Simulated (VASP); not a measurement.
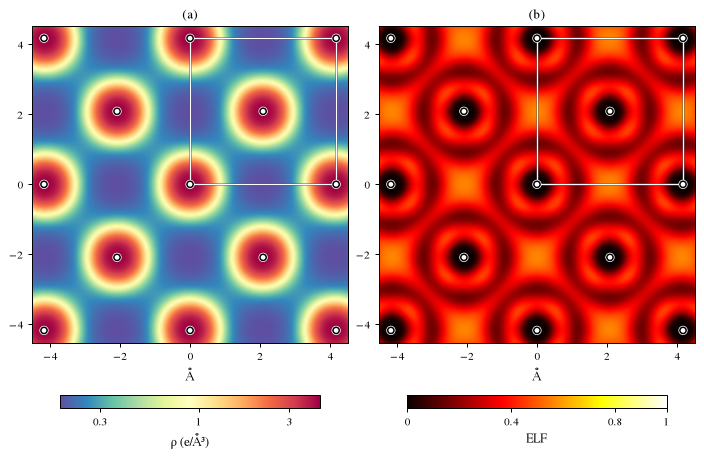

*Ta. (a) valence pseudo-density; (b) ELF on the (100) plane of the conventional cell. Circles mark the nuclei in the plane (Ta).*

Space group Fm-3m; changed on purpose from its base cell (strained and moved within the space group); computed pressure about 7 GPa in this cell.

Method: Kohn-Sham DFT of a periodic cell, PBE, VASP PAW PBE potentials, recommended (VASP 6.6.1).

```cif
data_structure
_symmetry_space_group_name_H-M 'P 1'
_symmetry_Int_Tables_number 1
_cell_length_a 4.1754
_cell_length_b 4.1754
_cell_length_c 4.1754
_cell_angle_alpha 90.000
_cell_angle_beta 90.000
_cell_angle_gamma 90.000
_cell_volume 72.80
loop_
_atom_site_label
_atom_site_type_symbol
_atom_site_fract_x
_atom_site_fract_y
_atom_site_fract_z
_atom_site_occupancy
Ta1 Ta 0.00000 0.00000 0.00000 1
Ta2 Ta 0.50000 0.50000 0.00000 1
Ta3 Ta 0.50000 0.00000 0.50000 1
Ta4 Ta 0.00000 0.50000 0.50000 1
```

**Describe what can be read from this map.**

- The plane passes through Ta nuclei.
- Ta–Ta (2.95 Å): ρ is about 0.28 e/Å³ halfway; the ELF is about 0.30 at the midpoint.
- Between the atoms the lowest density in this plane is 0.19 e/Å³.

Run time: the PBE single point behind this needed 41 s of wall time on one MPI rank of Intel Xeon Platinum 8375C (Ice Lake). Command: `mpirun -np 1 vasp_std > vasp.out`. The host was shared with other jobs.
